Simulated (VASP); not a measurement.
## GW-BSE spectrum of SnS2 (Berndtite-2T)

Wanted: the lowest vertical excitons of SnS2 (Berndtite-2T) and its absorption. The cell is of the CdI2 type, one of the forms listed for this formula. The start is a cell from a database of measured crystal structures.

Calculated with VASP 6.6.1; LDA; plane waves and PAW (Sn_d, S), in the first sound run; inputs show where later runs differ.

The database entry behind the starting cell differs from later determinations by our own check (c about 0.5 % short), so it need not match the best structure at ambient conditions.

## 1. Starting point

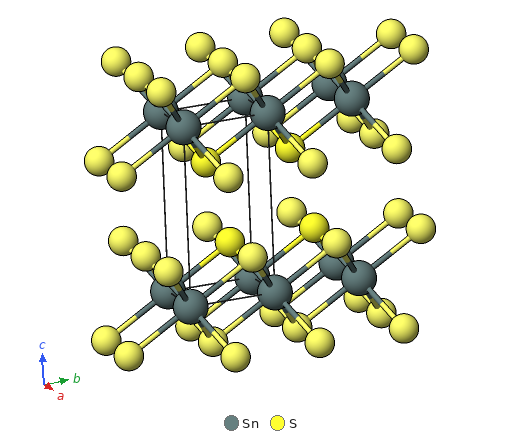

Start, viewed slightly off an axis; tin teal, sulfur yellow. 1×2×1 cells are drawn. Some periodic images of atoms are drawn too.

Structure file:

```xyz
3
Lattice="3.6390 0.0000 0.0000 -1.8195 3.1515 0.0000 0.0000 0.0000 5.8680" Properties=species:S:1:pos:R:3 pbc="T T T"
Sn    0.0000    0.0000    0.0000
S     1.8195    1.0505    4.4010
S     0.0000    2.1010    1.4670
```

## 2. Relaxation

The atoms are relaxed first inside the given cell, which is kept (ISIF = 2), since band edges depend on the positions.

INCAR reads:

```
SYSTEM = SnS2
PREC = Accurate
ENCUT = 400
EDIFF = 1E-06
NELM = 100
ISMEAR = 0
SIGMA = 0.05
LREAL = .FALSE.
ALGO = Normal
GGA = CA
NBANDS = 19
LWAVE = .FALSE.
LCHARG = .FALSE.
KPAR = 8
IBRION = 2
NSW = 60
ISIF = 2
EDIFFG = -0.01
```

POSCAR reads:

```
SnS2
1.0
    3.6390000000      0.0000000000      0.0000000000
   -1.8195000000      3.1514664444      0.0000000000
    0.0000000000      0.0000000000      5.8680000000
Sn S
1 2
Direct
    0.0000000000      0.0000000000      0.0000000000
    0.6666666667      0.3333333333      0.7500000000
    0.3333333333      0.6666666667      0.2500000000
```

KPOINTS reads:

```
Automatic mesh
0
Gamma
7 7 4
0 0 0
```

Potentials, in the order of the species: Sn_d and S (PBE family, release 64).

Started as:

```bash
mpirun -np 8 vasp_std
```

Output:

```text
[banner, memory and clock lines left out]
running    8 mpi-ranks, on    1 nodes
 distrk:  each k-point on    1 cores,    8 groups
 distr:  one band on    1 cores,    1 groups

 POSCAR found type information on POSCAR SnS
 POSCAR found :  2 types and       3 ions
|                                                                             |
|           W    W    AA    RRRRR   N    N  II  N    N   GGGG   !!!           |
|           W    W   A  A   R    R  NN   N  II  NN   N  G    G  !!!           |
|           W    W  A    A  R    R  N N  N  II  N N  N  G       !!!           |
|           W WW W  AAAAAA  RRRRR   N  N N  II  N  N N  G  GGG   !            |
|           WW  WW  A    A  R   R   N   NN  II  N   NN  G    G                |
|           W    W  A    A  R    R  N    N  II  N    N   GGGG   !!!           |
|                                                                             |
|     For optimal performance we recommend to set                             |
|       NCORE = 2 up to number-of-cores-per-socket                            |
|     NCORE specifies how many cores store one orbital (NPAR=cpu/NCORE).      |
|     This setting can greatly improve the performance of VASP for DFT.       |
|     The default, NCORE=1 might be grossly inefficient on modern             |
|     multi-core architectures or massively parallel machines. Do your        |
|     Unfortunately you need to use the default for GW and RPA                |
|     calculations (for HF NCORE is supported but not extensively tested      |
|     yet).                                                                   |
|                                                                             |

|                                                                             |
|               ----> ADVICE to this user running VASP <----                  |
|                                                                             |
|     You enforced a specific xc type in the INCAR file but a different       |
|     [... a line on the potential file left out ...]
|     I HOPE YOU KNOW WHAT YOU ARE DOING!                                     |
|                                                                             |

 LDA part: xc-table for (Slater(with rela. corr.)+CA(PZ))
 , standard interpolation
 POSCAR, INCAR and KPOINTS ok, starting setup
 FFT: planning ... GRIDC
 FFT: planning ... GRID_SOFT
 FFT: planning ... GRID
 WAVECAR not read
 entering main loop
       N       E                     dE             d eps       ncg     rms          rms(c)
DAV:   1     0.189203777443E+03    0.18920E+03   -0.10805E+04  1084   0.140E+03
DAV:   2     0.620750807185E+01   -0.18300E+03   -0.17703E+03  1148   0.353E+02
DAV:   3    -0.149099311716E+02   -0.21117E+02   -0.20762E+02  1294   0.114E+02
DAV:   4    -0.156183099539E+02   -0.70838E+00   -0.70689E+00  1301   0.220E+01
DAV:   5    -0.156367078273E+02   -0.18398E-01   -0.18396E-01  1512   0.364E+00    0.815E+00
DAV:   6    -0.151785241647E+02    0.45818E+00   -0.94340E-01  1576   0.118E+01    0.560E+00
DAV:   7    -0.151393066936E+02    0.39217E-01   -0.26087E-01  1407   0.372E+00    0.151E+00
DAV:   8    -0.151352780494E+02    0.40286E-02   -0.24982E-02  1433   0.155E+00    0.654E-01
DAV:   9    -0.151348576108E+02    0.42044E-03   -0.18679E-03  1223   0.344E-01    0.131E-01
DAV:  10    -0.151348467736E+02    0.10837E-04   -0.26083E-04  1361   0.991E-02    0.644E-02
DAV:  11    -0.151348497957E+02   -0.30221E-05   -0.18613E-05  1195   0.281E-02    0.116E-02
DAV:  12    -0.151348498557E+02   -0.59987E-07   -0.95680E-07   764   0.886E-03
   1 F= -.15134850E+02 E0= -.15134850E+02  d E =-.151348E+02
 curvature:   0.00 expect dE= 0.000E+00 dE for cont linesearch  0.000E+00
 trial: gam= 0.00000 g(F)=  0.727E-04 g(S)=  0.000E+00 ort = 0.000E+00 (trialstep = 0.100E+01)
 search vector abs. value=  0.727E-04
 bond charge predicted
       N       E                     dE             d eps       ncg     rms          rms(c)
DAV:   1    -0.151348896141E+02   -0.39818E-04   -0.37519E-03  1076   0.257E-01    0.255E-02
DAV:   2    -0.151349064273E+02   -0.16813E-04   -0.19220E-04  1249   0.790E-02    0.735E-03
DAV:   3    -0.151349059758E+02    0.45146E-06   -0.33585E-06  1291   0.135E-02
   2 F= -.15134906E+02 E0= -.15134906E+02  d E =-.561201E-04
 trial-energy change:   -0.000056  1 .order   -0.000054   -0.000073   -0.000036
 step:   1.9920(harm=  1.9920)  dis= 0.00264  next Energy=   -15.134922 (dE=-0.724E-04)
 bond charge predicted
       N       E                     dE             d eps       ncg     rms          rms(c)
DAV:   1    -0.151349085155E+02   -0.20882E-05   -0.35616E-03  1070   0.252E-01    0.250E-02
DAV:   2    -0.151349234834E+02   -0.14968E-04   -0.17476E-04  1245   0.746E-02    0.756E-03
DAV:   3    -0.151349230879E+02    0.39551E-06   -0.31693E-06  1279   0.133E-02
   3 F= -.15134923E+02 E0= -.15134923E+02  d E =-.732323E-04
 curvature:  -1.00 expect dE=-0.503E-07 dE for cont linesearch -0.503E-07
 trial: gam= 0.00000 g(F)=  0.505E-07 g(S)=  0.000E+00 ort =-0.192E-05 (trialstep = 0.120E+01)
 search vector abs. value=  0.506E-07
 reached required accuracy - stopping structural energy minimisation
```

The job ended after 2.8 s (8 MPI ranks of Intel Xeon 6975P-C (Granite Rapids), shared host; peak memory 1.3 GiB; 18 s of CPU time).

Lines that name or quote the potential files are left out of all logs, and their timing lines are given in words.

From OUTCAR (step 2):

```text
ion  position               nearest neighbor table
   1  0.000  0.000  0.000-   2 2.56   3 2.56   2 2.56   3 2.56   2 2.56   3 2.56
   2  0.667  0.333  0.750-   1 2.56   1 2.56   1 2.56
   3  0.333  0.667  0.250-   1 2.56   1 2.56   1 2.56

  LATTYP: Found a hexagonal cell.
 ALAT       =     3.6390000000
 C/A-ratio  =     1.6125309151

 Subroutine GETGRP returns: Found 12 space group operations
 (whereof 12 operations were pure point group operations)

The static configuration has the point symmetry D_3d.

 Found     28 irreducible k-points:

   k-points           NKPTS =     28   k-points in BZ     NKDIM =     28   number of bands    NBANDS=     19

   dimension x,y,z NGX =    24 NGY =   24 NGZ =   40
   dimension x,y,z NGXF=    48 NGYF=   48 NGZF=   80

   ENCUT  =  400.0 eV  29.40 Ry    5.42 a.u.   5.93  5.93  9.57*2*pi/ulx,y,z

   NELECT =      26.0000    total number of electrons

 k-points in reciprocal lattice and weights: Automatic mesh
   0.00000000  0.00000000  0.00000000       0.005
   0.14285714  0.00000000  0.00000000       0.031
   0.28571429  0.00000000  0.00000000       0.031
   0.42857143  0.00000000  0.00000000       0.031
   0.14285714  0.14285714  0.00000000       0.031
   0.28571429  0.14285714  0.00000000       0.061
   0.42857143  0.14285714  0.00000000       0.031
   0.28571429  0.28571429  0.00000000       0.031
   0.00000000  0.00000000  0.25000000       0.010
[...]
0.42857143  0.14285714  0.50000000       0.031
   0.28571429  0.28571429  0.50000000       0.031

 average (electrostatic) potential at core
       1-101.4392       2 -85.7329       3 -85.7329

 E-fermi :   4.8108

 k-point     1 :       0.0000    0.0000    0.0000
  band No.  band energies     occupation
    ...
      9       3.9436      2.00000
     10       3.9436      2.00000
     11       4.2430      2.00000
     12       4.2430      2.00000
     13       4.6048      2.00000
     14       6.3745      0.00000
     15       8.0731      0.00000
     16       9.9116      0.00000
     17       9.9116      0.00000
     18      13.4696      0.00000
    ...

 k-point     2 :       0.1429    0.0000    0.0000
  band No.  band energies     occupation
    ...
      9       2.3438      2.00000
     10       3.3021      2.00000
     11       3.4003      2.00000
     12       4.4710      2.00000
     13       4.5839      2.00000
     14       7.3211      0.00000
     15       8.8463      0.00000
     16       9.7469      0.00000
     17      10.2995      0.00000
     18      12.6544      0.00000
    ...

 k-point     3 :       0.2857    0.0000    0.0000
  band No.  band energies     occupation
    ...
      9       0.7815      2.00000
     10       2.0703      2.00000
     11       2.5208      2.00000
     12       4.2970      2.00000
     13       4.4364      2.00000
     14       6.8760      0.00000
     15       9.1602      0.00000
     16      10.6892      0.00000
     17      10.8958      0.00000
     18      11.5769      0.00000
    ...

  Total       -0.2310339     -0.2310339     -0.3163465     -0.0000000     -0.0000000      0.0000000
  in kB       -5.5004901     -5.5004901     -7.5316254     -0.0000000     -0.0000000      0.0000000
  external PRESSURE =      -6.1775352 kB  Pullay stress =       0.0000000 kB

  energy-cutoff  :      400.00
  volume of cell :       67.30
      direct lattice vectors                 reciprocal lattice vectors
     3.639000000  0.000000000  0.000000000     0.274800769  0.158656298  0.000000000
    -1.819500000  3.151466444  0.000000000     0.000000000  0.317312596  0.000000000
     0.000000000  0.000000000  5.868000000     0.000000000  0.000000000  0.170415815

 POSITION                                       TOTAL-FORCE (eV/Angst)
 -----------------------------------------------------------------------------------
      0.00000      0.00000      0.00000        -0.000000      0.000000      0.000000
      1.81950      1.05049      4.39836        -0.000000      0.000000      0.000723
     -0.00000      2.10098      1.46964         0.000000     -0.000000     -0.000723
 -----------------------------------------------------------------------------------
    total drift:                               -0.000000     -0.000000      0.000000

  FREE ENERGIE OF THE ION-ELECTRON SYSTEM (eV)
  ---------------------------------------------------
  free  energy   TOTEN  =       -15.1349230879 eV

  energy  without entropy=      -15.1349230879  energy(sigma->0) =      -15.13492309

 reached required accuracy - stopping structural energy minimisation

[... 3 further parts left out ...]
```

CONTCAR:

```
SnS2
   1.00000000000000
     3.6389999999999998    0.0000000000000000    0.0000000000000000
    -1.8194999999999999    3.1514664444000000    0.0000000000000000
     0.0000000000000000    0.0000000000000000    5.8680000000000003
  Sn              S
     1     2
Direct
     0.0000000000000000    0.0000000000000000    0.0000000000000000
     0.6666666667000030    0.3333333332999970    0.7495504681683591
     0.3333333332999970    0.6666666667000030    0.2504495318316408
```

The PAW data sets were made with PBE, though LDA sets exist; this is a small mismatch. The run keeps the 12 symmetry operations of its start, so it cannot find a distortion of lower symmetry.

Hardly anything moved in the relaxation; the energy changed by under 0.2 meV an atom.

Numbers from this step:

* free energy (TOTEN): -15.13 eV
* Fermi energy: 4.811 eV
* pressure: -0.6178 GPa

At LDA, with these data sets, the largest force is down to 7.2e-4 eV/Å.

(Continued in part 2 of 5.)

[Lines on the potential files, build, host, timing and source positions are cut from VASP's logs without a mark.]

[Logs are printed without paths, hosts, clocks, repeated set-up lines and the standing remarks that a program may print on its own settings, such as how far it seeks lower states.]

[Hosts, paths, dates, database ids (printed as entryN), source tags and the programs' standing remarks are cut or masked in the printed files.]

[Pressures printed for these runs are not shown converged in the cutoff: they can be off by several GPa and have the wrong sign.]

[In band tables of VASP the shares of atoms and orbitals are scaled to a sum of 1 inside the atoms' spheres.]
